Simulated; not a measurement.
# Energies of collinear orders in LaMnO₃

LaMnO₃ (space group R3̄c, No. 167), a = 5.501 Å and c = 13.276 Å. Several collinear patterns were run to self-consistency, and a Heisenberg model was made from the exchange couplings of one of them. Level: PBEsol+U, with U = 4 eV on Mn d.

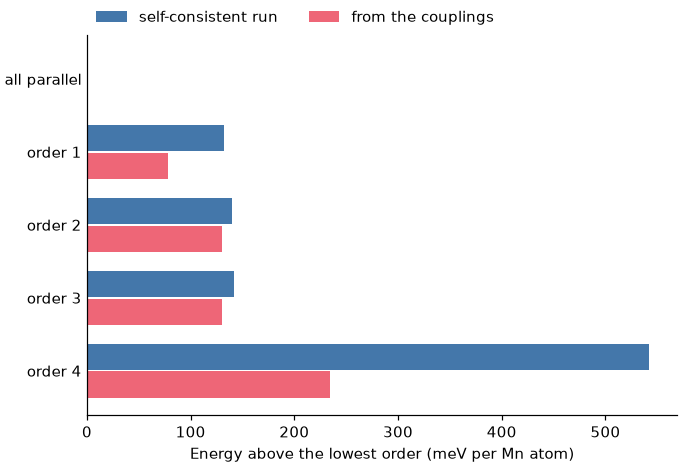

The table tells how many Mn neighbours at a given distance are antiparallel, for the strongest couplings that tell these orders apart (J in meV). Turning one neighbour from parallel to antiparallel adds 2J to the energy per atom.

| order | of 6 at 3.87 Å (J = 19.7) | of 6 at 5.50 Å (J = 0.03) | of 6 at 7.74 Å (J = 1.06) | of 12 at 8.69 Å (J = −0.03) | of 12 at 11.61 Å (J = −0.09) | self-consistent (meV) | from couplings (meV) |
| --- | --- | --- | --- | --- | --- | --- | --- |
| all parallel | 0 | 0 | 0 | 0 | 0 | 0.00 | 0.00 |
| order 1 | 2 | 4 | 0 | 4 | 4 | 131.8 | 78.1 |
| order 2 | 3 | 0 | 6 | 6 | 6 | 139.9 | 129.9 |
| order 3 | 3 | 4 | 6 | 6 | 6 | 141.8 | 129.9 |
| order 4 | 6 | 0 | 0 | 12 | 12 | 542.3 | 234.3 |

Of the five collinear orders, the one with all moments parallel is lowest. Order 4 costs the most, 542.3 meV. Other patterns weren't tried. A model of fixed couplings doesn't carry over well here: taken from small rotations in the lowest state, they are off by up to 308.0 meV. This is the order of the calculation; it isn't set against experiment here.

Measured cost of the runs behind these results (PBEsol+U, spin-polarised, LaMnO3, cutoff 420 eV), all on 4 threads of Arm Neoverse V1, shared host:

| run | atoms | k-mesh | runs | wall time |
| --- | --- | --- | --- | --- |
| SCF | 10 | 8×8×8 | 2 | 30 to 34 s each |
| SCF | 20 | 8×8×4 | 1 | 4.5 min |
| SCF | 20 | 4×8×8 | 1 | 52 s |
| SCF | 20 | 8×4×8 | 1 | 77 s |
| SCF, exchange couplings and bands, from a saved state | 10 | 8×8×8 | 1 | 21 min |

Each time is that of one step. Some steps read the files of earlier runs, which need not all be listed here.
